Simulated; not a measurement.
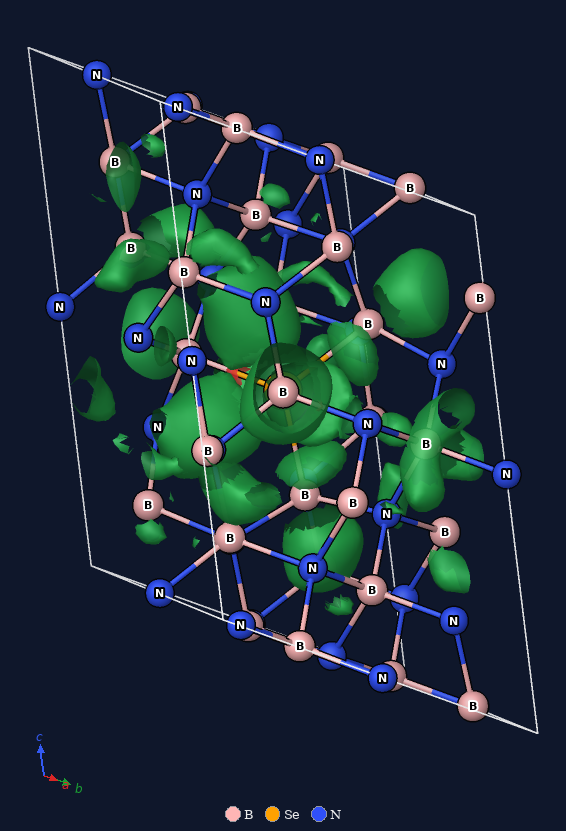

The picture shows: Se on a nitrogen site in BN (48-site supercell, charge +1 at the neutral defect's positions). Change of density from the neutral defect, for each electron removed, positive where density is lost: green surfaces at +0.008 and red ones at −0.008 1/Å³, in the supercell (defect at the centre) seen slightly off an axis (the regions close to the nuclei are left out). Cores are masked to 0.7 Å (B), 0.8 Å (Se) and 0.6 Å (N).

Host space group P6_3mc; k mesh 2×2×2, Gaussian smearing of 0.05 eV; spin-polarised; the charge is compensated by a uniform background, with no correction for the cell's size. The host cell comes from a database of computed structures, not from a measurement. Periodic copies of the defect are only 6.1 Å apart, so its states may overlap. The defect started at one place with small seeded moments; other sites and spin states weren't tried.

Level of theory: DFT PBE, scalar-relativistic, plane waves, PAW.

Core electrons are frozen (PAW), so the fields are smoothed inside the atomic spheres.

Q: Where does the charge come from or go?

A: The map is the change of the whole density, so it holds the host's screening as well as the carrier: about 20 % of it stands above the even share that like atoms far from the site hold, and about 15 % lies on the five atoms within 1.9 Å of the site, out of 48. The largest shares are on the Se atom at the site (10 %).
Shares are sums over atomic cells sized by the Bader volumes.
Neither charge state keeps a moment in this calculation; in the one with an odd electron count both spins share partly filled bands, which isn't shown to be the ground state.
The neutral cell has no gap at its Fermi level: its highest electrons sit in a partly filled band, so moments needn't be whole; PBE's narrow gaps, its spreading of carriers and the small cell can add to this.

Cost: 4 timed runs behind this (inputs of 48 atoms) took 2.4 s to 2.4 min of wall time each, on 4 threads of Arm Neoverse V2. Launch command: `dft run input.yaml --threads 4 --pin off --max-ram 10240MiB --backend cpu --events-out ev --progress --plain --runs-dir out`. The machines were shared, and the program was a development build.
